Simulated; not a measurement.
# GeHCl3 (singlet): geometry optimisation

Aim: relax a generated start of GeHCl3 (singlet) and see which bonds hold.

Program: an electronic-structure code, Gaussian basis. Level of theory: RKS PBE0/def2-TZVP. These are calculated values, not measurements.

### 1 Starting geometry

5 atoms, charge 0, spin multiplicity 1.

Atoms are counted from 1 here; the program's logs count them from 0.

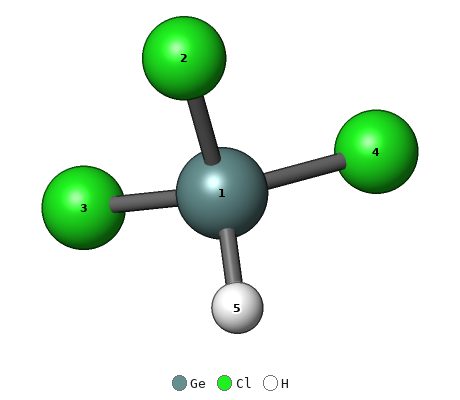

As it starts; germanium teal, chlorine green, hydrogen white; atoms are numbered from 1 in the order of the file.

The start was built by rule and, where that kept it together, relaxed with GFN2-xTB. Sticks and bond lists go by distance. No spin-orbit coupling is included. 

### 2 Relaxation

Input file in.yaml:

```yaml
crystal:
  periodic: [false, false, false]
  atoms:
    - {symbol: Ge, position_ang: [0.240947, -0.240528, -0.239000]}
    - {symbol: Cl, position_ang: [1.442339, 0.987078, 0.987141]}
    - {symbol: Cl, position_ang: [-0.987148, -1.444065, 0.984545]}
    - {symbol: Cl, position_ang: [-0.980806, 0.981687, -1.450319]}
    - {symbol: H, position_ang: [1.123311, -1.121356, -1.114233]}
basis:
  gaussian: {orbitals: def2-TZVP}
hamiltonian: {xc: pbe0}
relax: {f_tol: 0.004, max_steps: 80}
```

Command:

```bash
dft run in.yaml --threads 1 --pin off --events-out ev --progress --plain --max-ram 2176MiB
```

The program printed:

```text
Functional definition: PBE0
  name "PBE0"
  cite "Adamo & Barone, J. Chem. Phys. 110, 6158 (1999) doi:10.1063/1.478522"
  cite "Perdew, Burke & Ernzerhof, Phys. Rev. Lett. 77, 3865 (1996) doi:10.1103/PhysRevLett.77.3865"
  parent pbe
  parameter a = 0.25
  parameter kappa = 0.804
  parameter beta = 0.06672455060314922
  exchange = (1 - a)*pbe_x(kappa = kappa, mu = beta*pi^2/3) + a*exact_x
  correlation = pbe_c(beta = beta)
1249 factors; their error is unknown
mean field evaluation 1: about -94086.5201 eV, gradient 2.5e1 eV
mean field evaluation 2: about -94086.0933 eV, gradient 3.2e1 eV
mean field evaluation 4: about -94087.4361 eV, gradient 7.4e-1 eV
mean field evaluation 8: about -94087.8149 eV, gradient 1.7e-1 eV
mean field evaluation 16: about -94087.8149 eV, gradient 2.8e-5 eV
mean field -94087.81490527 eV, -3457.6634227572 hartree, gradient 2.8e-5 eV, S^2 0.000000; 0 other end points of the search recorded, 0 dependent functions left out
the calculation of the forces begins
reference -94087.81493334 eV, -3457.6634237888 hartree; 42, 42 occupied and 123, 123 virtual orbitals, 1249 factors
relax step   1: F+E_penalty+E_count = -94087.81490527 eV  Δ(F+E_penalty+E_count) = +0.000e0 eV  max|allowed force component| = 2.242e-1 eV/Å  Δτ_max = 0.0000 Å  (26 SCF iters, accepted)
these checks for a lower state are left out or cut short: starts, cluster_reference, orbital_swaps, neighbouring_geometries, increment
1249 factors; their error is unknown
mean field -94087.82407577 eV, -3457.6637597669 hartree, gradient 5.6e-5 eV, S^2 0.000000; 0 other end points of the search recorded, 0 dependent functions left out
the calculation of the forces begins
reference -94087.82410392 eV, -3457.6637608015 hartree; 42, 42 occupied and 123, 123 virtual orbitals, 1249 factors
relax step   2: F+E_penalty+E_count = -94087.82407577 eV  Δ(F+E_penalty+E_count) = -9.171e-3 eV  max|allowed force component| = 4.582e-3 eV/Å  Δτ_max = 0.0163 Å  (26 SCF iters, accepted)
these checks for a lower state are left out or cut short: starts, cluster_reference, orbital_swaps, neighbouring_geometries, increment
1249 factors; their error is unknown
mean field -94087.82408228 eV, -3457.6637600061 hartree, gradient 3.6e-5 eV, S^2 0.000000; 0 other end points of the search recorded, 0 dependent functions left out
the calculation of the forces begins
reference -94087.82411043 eV, -3457.6637610406 hartree; 42, 42 occupied and 123, 123 virtual orbitals, 1249 factors
relax step   3: F+E_penalty+E_count = -94087.82408228 eV  Δ(F+E_penalty+E_count) = -6.509e-6 eV  max|allowed force component| = 8.547e-4 eV/Å  Δτ_max = 0.0011 Å  (20 SCF iters, accepted)
1249 factors; their error is unknown
mean field evaluation 32: about -94087.4224 eV, gradient 3.0e0 eV
mean field -94087.82408228 eV, -3457.6637600061 hartree, gradient 3.6e-5 eV, S^2 0.000000; 1 other end points of the search recorded, 0 dependent functions left out
the calculation of the forces begins
reference -94087.82411043 eV, -3457.6637610406 hartree; 42, 42 occupied and 123, 123 virtual orbitals, 1249 factors
Total energy: -94087.82411043 eV, -3457.6637610406 hartree
Atom 0 at     0.248773    -0.248352    -0.246775 Å, force     0.000842    -0.000855    -0.000849 eV/Å
Atom 1 at     1.444427     0.996449     0.996483 Å, force    -0.000685    -0.000155    -0.000157 eV/Å
Atom 2 at    -0.996516    -1.446185     0.993885 Å, force     0.000156     0.000685    -0.000150 eV/Å
Atom 3 at    -0.990144     0.991043    -1.452498 Å, force     0.000153    -0.000148     0.000686 eV/Å
Atom 4 at     1.132103    -1.130139    -1.122960 Å, force    -0.000466     0.000473     0.000470 eV/Å
Dipole moment:     0.173244    -0.172967    -0.171869 e Å
```

Run time: 37 s. Hardware: 1 thread of Arm Neoverse V1, shared host; peak memory 0.45 GiB.

The steps of the relaxation:

```
step  energy from step 1 (eV)  largest force component (eV/Å)
   1                   0.0000                          0.2242
   2                  -0.0092                          0.0046
   3                  -0.0092                          0.0009
```

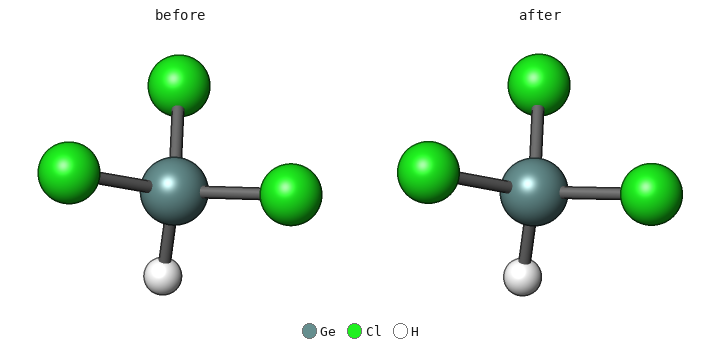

The geometry before (left) and after (right).

Bonds that changed most:

```
   bond  before (Å)  after (Å)  change (Å)
Ge1–Cl2       2.110      2.127      +0.017
Ge1–Cl4       2.110      2.127      +0.017
Ge1–Cl3       2.110      2.127      +0.017
 Ge1–H5       1.523      1.525      +0.002
```

Mulliken charges at the end point, from the report:

```
atom  value (e)
 Ge1       0.70
 Cl2      -0.26
 Cl3      -0.26
 Cl4      -0.26
  H5       0.08
```

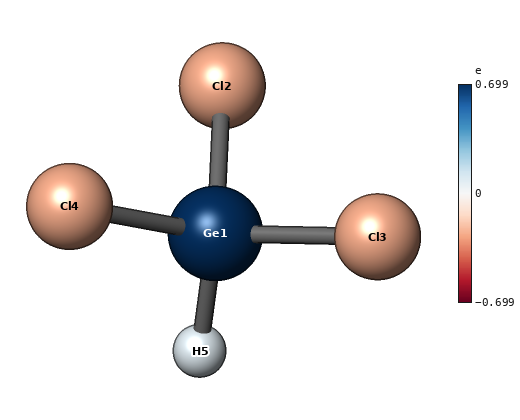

Mulliken charges at the end point, from the report, as colours on the atoms.

At the end: Bond lengths: Ge1–Cl2 2.127 Å, Ge1–Cl3 2.127 Å, Ge1–Cl4 2.127 Å, Ge1–H5 1.525 Å. Angles: Cl2–Ge1–Cl3 108.5°, Cl2–Ge1–Cl4 108.5°, Cl2–Ge1–H5 110.4°, Cl3–Ge1–Cl4 108.5°, Cl3–Ge1–H5 110.4°, Cl4–Ge1–H5 110.4°.

### 3 What came out

| quantity | value |
| --- | --- |
| steps | 3 |
| energy gained | 0.009 eV |
| shift from the start (rms) | 0.014 Å |
| total energy | -94087.8241 eV |
| dipole moment | 1.44 D |

What this shows: The bonds of the start are those of the end. Ge1–Cl2 went from 2.110 to 2.127 Å. No vibrations were run, so this is a stationary point, not a proven minimum, and this spin need not be the ground state's.
